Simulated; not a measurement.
Run report: C$_{41}$O, single-point calculation (part 1 of 2)

- system: C$_{41}$O (slab, 42 atoms in the cell)
- method: DFT PBE+D3(BJ), scalar-relativistic, plane waves, PAW, PAW set soft_1, no spin polarisation

The structure derives from an entry of the Crystallography Open Database.

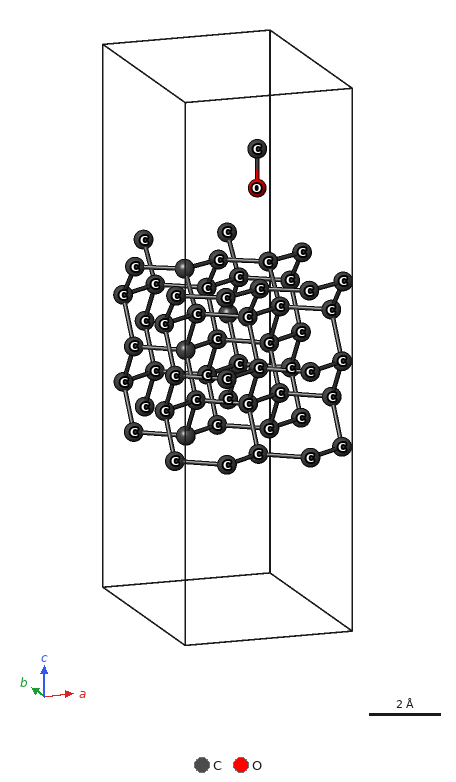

*The input geometry (ball-and-stick view of the cell of the calculation, with the vacuum cut short, seen slightly off an axis).*

Near neighbours in the crystal (not all of them lie inside the picture): C has 3 C at 1.43 to 1.54 Å; C has 4 C at 1.48 to 1.59 Å; O has 1 C at 1.15 Å; C has 1 O at 1.15 Å.

The input:
```yaml
crystal:
  lattice:
    - [5.0304222917, 0.0, 0.0]
    - [0.0, 7.1140914293, 0.0]
    - [0.0, 0.0, 23.8251415892]
  atoms:
    - { symbol: C, position: [0.25, 0.0, 0.1678898732] }
    - { symbol: C, position: [0.25, 0.5, 0.1678898732] }
    - { symbol: C, position: [0.75, 0.0, 0.1678898732] }
    - { symbol: C, position: [0.75, 0.5, 0.1678898732] }
    - { symbol: C, position: [0.0, 0.125, 0.1678898732] }
    - { symbol: C, position: [0.0, 0.625, 0.1678898732] }
    - { symbol: C, position: [0.5, 0.125, 0.1678898732] }
    - { symbol: C, position: [0.5, 0.625, 0.1678898732] }
    - { symbol: C, position: [0.0, 0.25, 0.2206746833] }
    - { symbol: C, position: [0.0, 0.75, 0.2206746833] }
    - { symbol: C, position: [0.5, 0.25, 0.2206746833] }
    - { symbol: C, position: [0.5, 0.75, 0.2206746833] }
    - { symbol: C, position: [0.25, 0.375, 0.2206746833] }
    - { symbol: C, position: [0.25, 0.875, 0.2206746833] }
    - { symbol: C, position: [0.75, 0.375, 0.2206746833] }
    - { symbol: C, position: [0.75, 0.875, 0.2206746833] }
    - { symbol: C, position: [0.25, 0.0011909171, 0.2733210082] }
    - { symbol: C, position: [0.25, 0.5011909171, 0.2733210082] }
    - { symbol: C, position: [0.75, 0.0011909171, 0.2733210082] }
    - { symbol: C, position: [0.75, 0.5011909171, 0.2733210082] }
    - { symbol: C, position: [0.0, 0.1238090829, 0.2733210082] }
    - { symbol: C, position: [0.0, 0.6238090829, 0.2733210082] }
    - { symbol: C, position: [0.5, 0.1238090829, 0.2733210082] }
    - { symbol: C, position: [0.5, 0.6238090829, 0.2733210082] }
    - { symbol: C, position: [0.0, 0.2547373826, 0.3275705906] }
    - { symbol: C, position: [0.0, 0.7547373826, 0.3275705906] }
    - { symbol: C, position: [0.5, 0.2547373826, 0.3275705906] }
    - { symbol: C, position: [0.5, 0.7547373826, 0.3275705906] }
    - { symbol: C, position: [0.25, 0.3702626174, 0.3275705906] }
    - { symbol: C, position: [0.25, 0.8702626174, 0.3275705906] }
    - { symbol: C, position: [0.75, 0.3702626174, 0.3275705906] }
    - { symbol: C, position: [0.75, 0.8702626174, 0.3275705906] }
    - { symbol: C, position: [0.25, 0.0143353733, 0.372511599] }
    - { symbol: C, position: [0.25, 0.5143353733, 0.372511599] }
    - { symbol: C, position: [0.75, 0.0143353733, 0.372511599] }
    - { symbol: C, position: [0.75, 0.5143353733, 0.372511599] }
    - { symbol: C, position: [0.0, 0.1106646267, 0.372511599] }
    - { symbol: C, position: [0.0, 0.6106646267, 0.372511599] }
    - { symbol: C, position: [0.5, 0.1106646267, 0.372511599] }
    - { symbol: C, position: [0.5, 0.6106646267, 0.372511599] }
    - { symbol: O, position: [0.5, 0.1393353733, 0.494231757] }
    - { symbol: C, position: [0.5, 0.1393353733, 0.5425000956] }
basis:
  ecutwfc: 420
kpoints:
  mp_grid: { grid: [5, 4, 1] }
hamiltonian:
  xc: pbe
  pseudopotentials: { kind: paw, paw: { folder: soft_1 } }
  dispersion: d3bj
scf:
  occupations: { method: gaussian, width: 0.05 }
output:
  forces: true
  eigenvalues: true
  write_density: true
  write_potential: true
  elf: true
  volumetric_format: npy
efield:
  axis: 3
  dipole_correction: true
  ramp_width: 0.04
```

Machine: 4 threads of Intel Xeon @ 2.50GHz (Skylake/Cascade Lake), 32 GiB of memory available, shared host.

Launched with:
```bash
dft run input.yaml --threads 4 --pin off --max-ram 12288MiB --backend cpu --events-out ev --progress --plain --runs-dir out
```

Output:
```
Engine: dft, x86_64-unknown-linux-gnu
Pseudopotentials: kind: paw
Pseudopotential: C, paw, valence charge 4, recommended cutoff 420 eV (normal), [file]
Pseudopotential: O, paw, valence charge 6, recommended cutoff 420 eV (normal), [file]
Functional definition: PBE
  parameter kappa = 0.804
  parameter beta = 0.06672455060314922
  exchange = pbe_x(kappa = kappa, mu = beta*pi^2/3)
  correlation = pbe_c(beta = beta)
Crystal: 42 atoms, lattice volume = 852.628 Å³
Basis set: ecut = 420 eV, 16745 PW (Γ), exchange–correlation on 72×96×320 points (8 copies of the dense FFT grid, shifted against one another)
Bands: 127, of which v1, the nominal top of the filled ones, is band 85 counted from 1 (84 counted from 0)
Symmetry: 2 space group operations
Space group: Pm (ITA 6), of the structure as read, at distance tolerance 9.5e-5 Å
k-points: 9 of 20 (time reversal used)
Non-local potential: C, projectors of the file, l = 0: 2, l = 1: 2, l = 2: 1
Non-local potential: O, projectors of the file, l = 0: 2, l = 1: 2, l = 2: 1
PAW form: soft (Blöchl's): semilocal exchange-correlation on the pseudo side does not see the compensation charge
PAW one-centre angular grid: C, 110 points (default); XC on 64 Gauss nodes
PAW one-centre angular grid: O, 110 points (default); XC on 64 Gauss nodes
Initial wavefunctions: pseudopotential atomic-orbital guess
Functional: x = pbe(κ = 0.804, μ = 0.2195149727645171), c = pbe(β = 0.06672455060314922)
SCF iter   1: F=—  HF=-10841.690166 eV  |F-HF|=—  |Δ(HF+E_count)|=         —  Δρ=7.44e-2  dr2=3.98e1  ethr=3.10e-3  p=-0.000 e·Å  D=-9.99e-8 V/Å  ΔV_dip=0.00 eV  dr2_dipole=4.28e-1  V_vac-E_F(+/−)=8.38/8.38 eV  ⟨swp⟩=7.2  Hψ=6732  notcnv=0  defer=191
efield: sawtooth ramp at fractional position 0.8352 (placed from the atoms, in the widest stretch of the axis that holds none; the zero of the levels goes with the place), width 0.0400; the density the first Hamiltonian is built on has a dipole p = -0.000 e·Å; the dipole correction subtracts the counter field D = -9.99e-8 V/Å, which shifts the + side's vacuum level by +0.00 eV against the − side's; the planar-averaged density in the ramp window peaks in size at 2.1e-7 e/Å³
preconditioner: auto → LDOS  [insulator: Δε(μ)=0.059 eV  Ē_g=15.679 eV  σ=0.050 eV  W_gap=0.59  n_scr=132 (ndim 8)  ℏωp=16.6 eV  f_vac=0.605  D(μ)=7.44/eV (n_scr^D=24)  ε∞_Penn≈2.1  β→1.0]
SCF iter   2: F=—  HF=-10833.649725 eV  |F-HF|=—  |Δ(HF+E_count)|=    8.04e0  Δρ=4.97e-2  dr2=4.25e1  ethr=3.10e-3  p=0.739 e·Å  D=1.57e-1 V/Å  ΔV_dip=-3.73 eV  dr2_dipole=2.65e0  V_vac-E_F(+/−)=2.53/6.27 eV  ⟨swp⟩=5.8  Hψ=3097  notcnv=0  defer=306
SCF iter   3: F=—  HF=-10830.945515 eV  |F-HF|=—  |Δ(HF+E_count)|=    2.70e0  Δρ=3.64e-2  dr2=1.12e1  ethr=3.10e-3  p=-0.068 e·Å  D=-1.44e-2 V/Å  ΔV_dip=0.34 eV  dr2_dipole=1.85e-2  V_vac-E_F(+/−)=6.97/6.63 eV  ⟨swp⟩=4.0  Hψ=3558  notcnv=0  defer=310
SCF iter   4: F=—  HF=-10828.371715 eV  |F-HF|=—  |Δ(HF+E_count)|=    2.57e0  Δρ=7.60e-3  dr2=7.56e-1  ethr=3.10e-3  p=0.196 e·Å  D=4.16e-2 V/Å  ΔV_dip=-0.99 eV  dr2_dipole=1.55e-1  V_vac-E_F(+/−)=5.52/6.51 eV  ⟨swp⟩=3.4  Hψ=2859  notcnv=0  defer=301
SCF iter   5: F=—  HF=-10828.287715 eV  |F-HF|=—  |Δ(HF+E_count)|=   8.40e-2  Δρ=2.04e-3  dr2=9.61e-2  ethr=4.45e-4  p=0.154 e·Å  D=3.28e-2 V/Å  ΔV_dip=-0.78 eV  dr2_dipole=2.33e-2  V_vac-E_F(+/−)=5.58/6.36 eV  ⟨swp⟩=2.4  Hψ=2167  notcnv=0  defer=305
SCF iter   6: F=—  HF=-10828.292586 eV  |F-HF|=—  |Δ(HF+E_count)|=   4.87e-3  Δρ=1.27e-3  dr2=2.00e-2  ethr=5.65e-5  p=0.135 e·Å  D=2.87e-2 V/Å  ΔV_dip=-0.68 eV  dr2_dipole=4.07e-4  V_vac-E_F(+/−)=5.46/6.14 eV  ⟨swp⟩=2.6  Hψ=1677  notcnv=0  defer=305
SCF iter   7: F=—  HF=-10828.288872 eV  |F-HF|=—  |Δ(HF+E_count)|=   3.71e-3  Δρ=3.96e-4  dr2=3.29e-3  ethr=1.18e-5  p=0.115 e·Å  D=2.45e-2 V/Å  ΔV_dip=-0.58 eV  dr2_dipole=1.20e-4  V_vac-E_F(+/−)=5.50/6.08 eV  ⟨swp⟩=2.3  Hψ=1811  notcnv=0  defer=305
SCF iter   8: F=—  HF=-10828.288636 eV  |F-HF|=—  |Δ(HF+E_count)|=   2.35e-4  Δρ=1.48e-4  dr2=3.21e-4  ethr=1.94e-6  p=0.102 e·Å  D=2.16e-2 V/Å  ΔV_dip=-0.51 eV  dr2_dipole=3.32e-5  V_vac-E_F(+/−)=5.53/6.04 eV  ⟨swp⟩=2.6  Hψ=1665  notcnv=0  defer=305
SCF iter   9: F=—  HF=-10828.288606 eV  |F-HF|=—  |Δ(HF+E_count)|=   3.02e-5  Δρ=4.51e-5  dr2=3.35e-5  ethr=1.89e-7  p=0.101 e·Å  D=2.13e-2 V/Å  ΔV_dip=-0.51 eV  dr2_dipole=4.15e-6  V_vac-E_F(+/−)=5.53/6.04 eV  ⟨swp⟩=2.0  Hψ=1603  notcnv=0  defer=305
SCF iter  10: F=—  HF=-10828.289103 eV  |F-HF|=—  |Δ(HF+E_count)|=   4.97e-4  Δρ=2.15e-5  dr2=4.73e-6  ethr=1.97e-8  p=0.100 e·Å  D=2.13e-2 V/Å  ΔV_dip=-0.51 eV  dr2_dipole=8.44e-8  V_vac-E_F(+/−)=5.53/6.03 eV  ⟨swp⟩=2.4  Hψ=1659  notcnv=0  defer=305
SCF iter  11: F=—  HF=-10828.289104 eV  |F-HF|=—  |Δ(HF+E_count)|=   1.24e-6  Δρ=4.92e-6  dr2=2.61e-7  ethr=2.78e-9  p=0.100 e·Å  D=2.13e-2 V/Å  ΔV_dip=-0.51 eV  dr2_dipole=7.86e-9  V_vac-E_F(+/−)=5.52/6.03 eV  ⟨swp⟩=2.0  Hψ=1505  notcnv=0  defer=305
SCF iter  12: F=-10828.289105 eV  HF=-10828.289105 eV  |F-HF|=8.61e-8  |Δ(HF+E_count)|=   3.53e-7  Δρ=1.71e-6  dr2=2.97e-8  ethr=5.88e-11  p=0.100 e·Å  D=2.13e-2 V/Å  ΔV_dip=-0.51 eV  dr2_dipole=1.53e-9  V_vac-E_F(+/−)=5.53/6.03 eV  ⟨swp⟩=41.7  Hψ=17588  notcnv=0
SCF 1 converged in 12 iterations: F = -10828.289105 eV  dr2 = 2.97e-8
  greatest PAW one-centre occupation: 0.892 electrons in one spin orbital (limit 2), on the O atom at site 40 (counted from 0), in its partial waves of l = 0
```

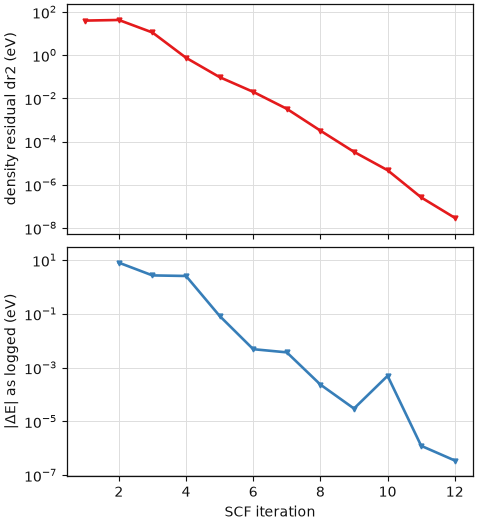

*Convergence of the self-consistent field: density residual dr2 and size of the energy change against the SCF iteration.*

The residual falls almost steadily, with no more than small rises.

```
WARN: The output density's exchange-correlation potential varies sharply where the density is thin. Do not read a vacuum level from v_tot or v_xc, or from such a field of the output density. On a cell that repeats whose density bears no net charge and no dipole along the vacuum's axis use v_es (v_loc + v_h of the components); under efield.dipole_correction with no amplitude use v_es + v_field, which holds any external_charges[].barrier, or the levels of the report's work_function block, which leave it out; under a non-zero efield.amplitude the vacuum is tilted and has no level; on a cell that repeats and bears such a dipole with no correction it is tilted too, and efield.dipole_correction with no amplitude gives each side of its ramp a level where efield: is served; in a cell that repeats whose density bears a net charge (total_charge, or a fill off its count) it is curved and has none; of a slab under crystal.periodic whose density bears no net charge use v_es, which has a level on each side, short of where the two are joined; of another it falls or rises all the way out and has none; of a slab beside external_charges read slab_vacuum_level instead, which it has where they leave it neutral. The grid or the basis barely resolves most such structure, and the values can differ between equally converged runs; as a rule a tighter scf.convergence.dr2_threshold does not remove it. Where the density itself ripples (under the LDA too) a higher basis.ecutwfc lessens it. The files hold the spikes' plane waves up to the density's cutoff. Files: v_tot_of_output_density and the like, and their columns of v_z.tsv (output.write_potential); v_xc_of_output_density and the like, and their columns of v_comp_z.tsv (output.write_potential_components). Measured: with its Gaussian average of σ = 0.25 Å subtracted twice, the exchange-correlation potential is over 0.1 eV at 1547 of the grid points where the equally averaged density (valence and model cores) is under 1e-3 e/Å³, and 1.28 eV at the most among them, at an averaged density of 9.9e-4 e/Å³. The input density's (outcome.potential() and, of a run that writes arrays, v_tot and v_xc) is over 0.1 eV, so measured, at 1547 points of its own thin density, 1.28 eV at the most. See output.write_potential in the manual, Limitations
SCF converged after 12 iterations
Free energy (F): -10828.289105 eV
Harris-Foulkes:  -10828.289105 eV  (|F-HF|=8.61e-8)
Internal energy: -10828.279040 eV  (E = F + TS)
E sigma→0 (E₀):  -10828.284072 eV
Entropy (-TS):   -0.010065 eV (-0.240 meV/atom)
Fermi energy:    -0.323226 eV
Dipole field:    D = 0.021291 V/Å  (p = 0.100321 e·Å, saw-weighted, corrected)
Work function:   Φ+ = 5.5249 eV   Φ− = 6.0322 eV
Levels:          The Fermi level and band energies are counted from a zero that moves with the ramp; work functions are not
--- Per-component energies (eV) ---
  E_band       = -1563.094160
  E_kinetic    = 3784.790100
  E_local      = -143445.864778  (includes V_loc(G=0)·N_el)
  E_nonlocal   = 1006.501837
  E_hartree    = 69952.887720
  E_xc         = -1997.544279
  E_vxc        = -2465.695541  (∫ρ·V_xc dr)
  E_paw        = -4257.810082  (= ΣΔE_a)
  E_vpaw       = -354.520266  (= ΣTr[D̂ρ^β])
  E_aug_tail   = 0.001571  (compensation charges beyond the density's cutoff)
  E_efield     = 0.001068  (sawtooth field / dipole correction)
  E_vefield    = 5.919190  (∫n·V_field dr)
  E_ewald      = 64134.854233
  E_disp       = -6.096431  (pairwise vdW)
  E_smearing   = -0.010065  (= −TS)
  E_closure    = -0.000000  (closes the sum)
  Σ components = -10828.289105   (vs F -10828.289105, Δ=0.00e0)
```

Cost: the PBE+D3(BJ) single point behind this (42 atoms in its input) took 39 s (wall time) on 4 threads of Intel Xeon Platinum 8259CL (Skylake/Cascade Lake). The machine was shared, so the time is rough. The program was a development build.
